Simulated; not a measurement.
# CsSn2Br5 (I4/mcm): band gap by G0W0 on HSE06

How far does one-shot GW move the HSE06 gap of CsSn2Br5 (I4/mcm)?

Program: an electronic-structure code. Level of theory: HSE06, then G0W0 on it, plane waves, PAW. Results are calculated unless marked as measured.

**Experimental background.**

- Gap 3.2 eV: optical gap from absorption edge; UV-vis absorption spectroscopy; film (“Versatile vapor phase deposition approach to cesium tin bromide materials CsSnBr3, CsSn2Br5 and Cs2SnBr6”, 2020, pmc:9055831).

Most raw output is cut from this account.

In doubt: masses and optical values from hybrid runs of this build are listed as unsure (step 3), which bears on the screening that GW takes from such a start.

**1. Set-up**

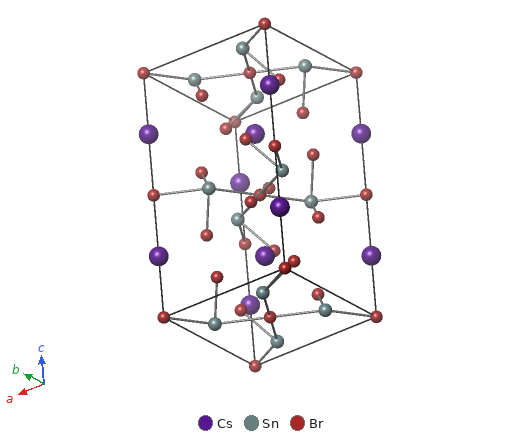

Start, viewed from a free direction; caesium purple, tin teal, bromine red. This picture shows the conventional cell, with its axes. Some periodic images of atoms are drawn too.

The cell and positions come from the Crystallography Open Database and are kept as given unless a step says otherwise. Spin-orbit coupling is left out unless a step names it. The default PAW set here is soft_2. Its files were made with PBE.

**2. HSE06 levels on the mesh and at the corners of the zone**

HSE06 mixes in a quarter of exact exchange at short range. Exchange couples all pairs of k points, which makes a full band path dear, so levels are read on the mesh and at chosen points.

This step: DFT, HSE06, plane waves, PAW.

File input.yaml:

```yaml
crystal:
  lattice:
    - [-4.2415, 4.2415, 7.64]
    - [4.2415, -4.2415, 7.64]
    - [4.2415, 4.2415, -7.64]
  atoms:
    - { symbol: Cs, position: [0.75, 0.75, 0.0] }
    - { symbol: Cs, position: [0.25, 0.25, 0.0] }
    - { symbol: Sn, position: [0.8191, 0.3191, 0.1382] }
    - { symbol: Sn, position: [0.3191, 0.1809, 0.5] }
    - { symbol: Sn, position: [0.1809, 0.6809, 0.8618] }
    - { symbol: Sn, position: [0.6809, 0.8191, 0.5] }
    - { symbol: Br, position: [0.5, 0.5, 0.0] }
    - { symbol: Br, position: [0.0, 0.0, 0.0] }
    - { symbol: Br, position: [0.7886, 0.2886, 0.8204] }
    - { symbol: Br, position: [0.2886, 0.4682, 0.5] }
    - { symbol: Br, position: [0.4682, 0.9682, 0.1796] }
    - { symbol: Br, position: [0.9682, 0.7886, 0.5] }
    - { symbol: Br, position: [0.7114, 0.5318, 0.5] }
    - { symbol: Br, position: [0.2114, 0.7114, 0.1796] }
    - { symbol: Br, position: [0.0318, 0.2114, 0.5] }
    - { symbol: Br, position: [0.5318, 0.0318, 0.8204] }
kpoints:
  mp_grid: { grid: [4, 4, 4] }
  band_path:
    path:
      - [0.0, 0.0, 0.0]
      - [0.0, 0.0, 0.5]
      - [0.25, 0.25, 0.25]
      - [0.0, 0.5, 0.0]
      - [0.5, 0.5, -0.5]
      - [0.32705348, 0.67294652, -0.32705348]
      - [-0.32705348, 0.32705348, 0.32705348]
      - [-0.15410695, 0.15410695, 0.5]
      - [0.5, 0.5, -0.22328556]
      - [0.5, 0.5, -0.465410695]
    npoints: 1
hamiltonian:
  xc: hse06
scf:
  occupations: { method: fixed }
  n_extra_bands: 9
output:
  eigenvalues: true
  write_density: true
  write_potential: true
  elf: true
  volumetric_format: npy
```

Launch:

```
$ dft run input.yaml --threads 3 --pin off --max-ram 92160MiB --backend cuda --events-out ev --progress --plain --runs-dir out --devices 1 --max-vram 13GiB  # rebuilt from the run's record
```

The job ended after 4.6 min (1 × NVIDIA H100 80GB HBM3 (shared by 6 runs) with 3 threads of AMD EPYC 7R13 (Zen 3), shared host; peak memory 3 GiB; 11 min of CPU time).

Numbers from this step:

| Item | Value |
| --- | --- |
| gap | 3.103 eV |
| valence top at | k = (0.500, 0.500, -0.223) |
| conduction bottom at | M |
| least direct gap | 3.322 eV |
| exact-exchange fraction | 0.25 |

The gap is indirect, with the least direct gap 0.22 eV higher.

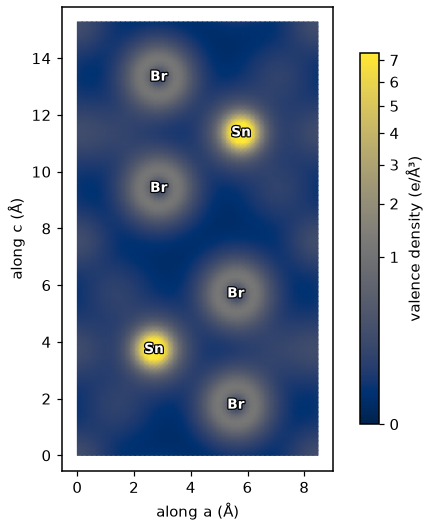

Valence density in the ac plane of the conventional cell at fractional y = 0.160, with atoms of Sn and Br within 0.2 Å of it. It is the smooth field of the valence electrons, not physical close to the nuclei. The map starts off the cell's origin, so that atoms lie inside it. The colour scale is stretched toward low values.

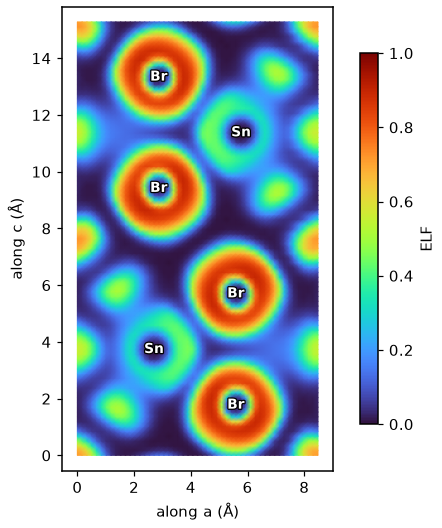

ELF in the ac plane of the conventional cell at fractional y = 0.160, with atoms of Sn and Br within 0.2 Å of it. It is the smooth field of the valence electrons, not physical close to the nuclei. The map starts off the cell's origin, so that atoms lie inside it.

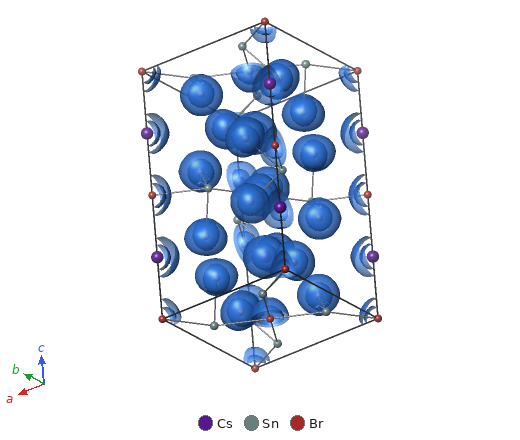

Surface of ELF = 0.82.

**3. The quasiparticle correction**

Now the one-shot GW correction: screening in the RPA, then the self-energy of the levels asked for.

This step: G0W0 on HSE06, plane waves, PAW.

input.yaml, the sections that differ from step 2:

```yaml
kpoints:
  mp_grid: { grid: [2, 2, 2] }
scf:
  occupations: { method: fixed }
gw:
  n_empty_bands: 1065
  ecut_chi: 90.0
  qp_bands: [v4, c4]
  qp_kpoints: band_edges
  screening: { model: contour_deformation }
# crystal, hamiltonian: as in step 2
# output: removed
```

Elapsed: 2.9 min, on 1 × NVIDIA H100 80GB HBM3 (shared by 6 runs) with 3 threads; peak memory 3.5 GiB.

Numbers from this step:

```
bands summed                                 : 1137
RPA ε∞ on this mesh (eigenvalues)            : 3.076, 3.997, 3.997
plane waves in the screening matrix          : 1071
q-points in the mesh                         : 8
G0W0 gap on the mesh                         : 3.985 eV
k of the valence top                         : 0, 0, -0.5
k of the conduction bottom                   : -0.5, -0.5, -0.5
starting gap on the mesh                     : 3.166 eV
Z at the valence top                         : 0.7981
Z at the conduction bottom                   : 0.8184
least direct G0W0 gap on the computed points : 4.175 eV
```

The gap on the mesh goes from 3.17 eV to 3.99 eV, a correction of +0.82 eV. Between the two edge states, bare exchange in place of the xc potential would open the gap by 5.51 eV, and correlation takes back 4.69 eV. The start differs from the 3.10 eV found before because this mesh misses an edge.

Limits: finite bands, cutoff and mesh; no spin-orbit coupling. v1 is the top filled band, c1 the lowest empty one. Levels before and after the correction, in eV, zero at the valence-band top of each column:

```csv
,conduction bottom,valence top
HSE06,3.17,0.00
G0W0,3.99,0.00
```

```csv
,level,occupation,energy (eV)
HSE06,(0 0 -0.5) v3,2,-0.301
HSE06,(0 0 -0.5) v2,2,-0.140
HSE06,(0 0 -0.5) v1,2,0.000
HSE06,(0 0 -0.5) c1,0,3.515
HSE06,(0 0 -0.5) c2,0,3.519
HSE06,(0 0 -0.5) c3,0,4.556
HSE06,(-0.5 -0.5 -0.5) v3,2,-0.362
HSE06,(-0.5 -0.5 -0.5) v2-v1,2,-0.159
HSE06,(-0.5 -0.5 -0.5) c1,0,3.166
HSE06,(-0.5 -0.5 -0.5) c2,0,3.626
HSE06,(-0.5 -0.5 -0.5) c3,0,3.992
G0W0,(0 0 -0.5) v3,2,-0.317
G0W0,(0 0 -0.5) v2,2,-0.156
G0W0,(0 0 -0.5) v1,2,0.000
G0W0,(0 0 -0.5) c1,0,4.379
G0W0,(0 0 -0.5) c2,0,4.383
G0W0,(0 0 -0.5) c3,0,5.394
G0W0,(-0.5 -0.5 -0.5) v3,2,-0.378
G0W0,(-0.5 -0.5 -0.5) v2-v1,2,-0.190
G0W0,(-0.5 -0.5 -0.5) c1,0,3.985
G0W0,(-0.5 -0.5 -0.5) c2,0,4.496
G0W0,(-0.5 -0.5 -0.5) c3,0,4.779
```

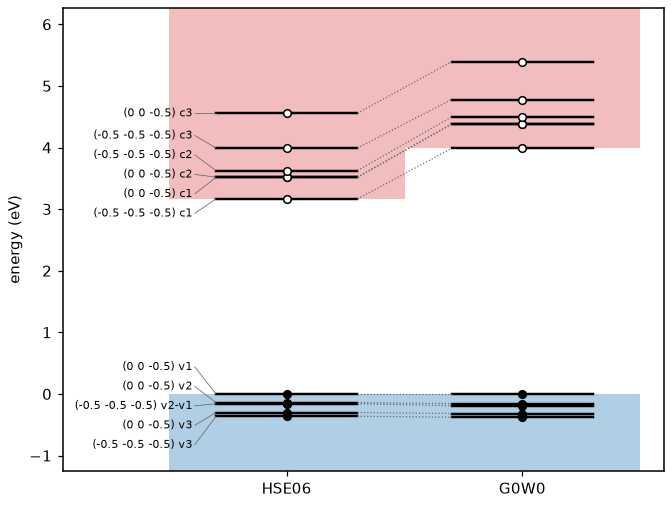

Levels before and after the correction. Shaded: valence and conduction bands. Filled marks are occupied levels, open marks empty ones.

Mean over the mesh in bins of 0.25 1/Å. Table of static inverse dielectric function, diagonal by length of q+G:

```csv
length of q+G (Å⁻¹),"static inverse dielectric function, diagonal"
0.45,0.329
0.79,0.410
1.05,0.485
1.27,0.542
1.51,0.602
1.75,0.658
2.02,0.717
2.28,0.765
2.50,0.800
2.73,0.830
3.00,0.858
3.27,0.882
3.50,0.901
3.74,0.919
3.99,0.934
4.24,0.948
4.50,0.960
4.74,0.969
```

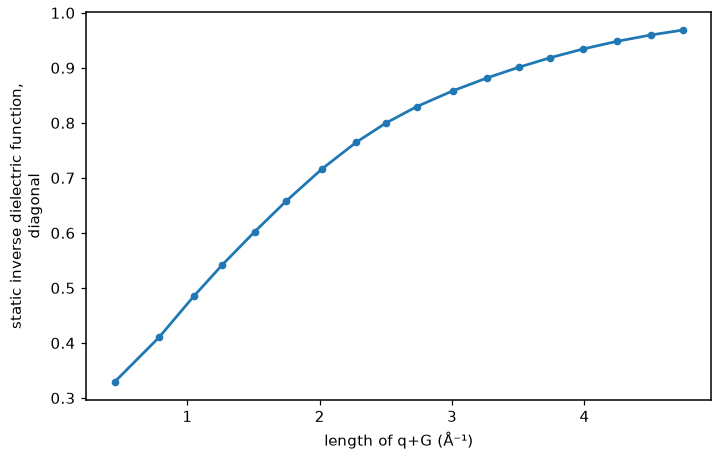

Static inverse dielectric function, diagonal, plotted against length of q+G.

How the two edges are built up, in eV (the quasiparticle level is the starting level plus Σx plus Σc less Vxc):

```csv
run,edge,start,Σx,Σc,Vxc,Z,QP
G0W0,valence top,3.00,-18.16,1.36,-16.32,0.80,2.52
G0W0,conduction bottom,6.17,-7.08,-3.33,-10.76,0.82,6.51
```

For a hybrid start, Vxc holds its share of exact exchange.

The mesh misses an edge: the HSE06 gap is 3.17 eV on it and 3.10 eV over the chosen points and its own mesh together. Taking the shift of +0.82 eV as rigid gives 3.92 eV for the zone.

**4. Outcome**

| Item | Value |
| --- | --- |
| HSE06 gap | 3.10 eV, indirect |
| G0W0 gap on the mesh | 3.99 eV, from k = (0.000, 0.000, -0.500) to k = (-0.500, -0.500, -0.500) |
| G0W0 gap over the zone (rigid shift) | 3.92 eV |
| GW settings | 2×2×2 mesh, 1065 empty bands, screening to 90 eV |
| known limits | not at the basis limit; no spin-orbit coupling |

In words: The correction moves the gap on the mesh from 3.17 eV to 3.99 eV (+0.82 eV): the valence edge shifts by −0.48 eV and the conduction edge by +0.34 eV on the run's own scale. Z is 0.80 and 0.82 at the edges, as usual for well-defined quasiparticles. Bands and cutoff are finite, so the gap is not at the basis limit. The miss can reach some tenths of an eV and take either sign; the mesh is an error of its own. Against experiment, by G0W0@HSE06: the gap of 3.92 eV lies +0.72 eV from the measured 3.2 eV (optical, 2020). An exciton line or allowed optical edge lies below the quasiparticle gap by the binding energy; a forbidden edge can push the onset above it. The calculation has static nuclei and no excitons; a measured gap holds zero-point and thermal motion, which mostly lowers it. A miss this large is more than these effects usually give: tightly bound excitons can cover part of it, absorption edges can read low, one-shot GW can overshoot, and the runs shown don't tell these apart. The many-body steps are scalar-relativistic: spin-orbit coupling is not in them.

[Paths, hosts, dates, memory and timing lines, banners, echoed tables and standing remarks are left out of the program output.]

[Logs are printed without paths, hosts, clocks, repeated set-up lines and the standing remarks that a program may print on its own settings, such as how far it seeks lower states.]

[Runs of the session that timed out or met a known fault of the program may be left out.]

[Cells called generated may have been cut or substituted from an entry of the Crystallography Open Database or the Materials Project.]

[Hosts, paths, dates, database ids (printed as entryN), source tags and the programs' standing remarks are cut or masked in the printed files.]
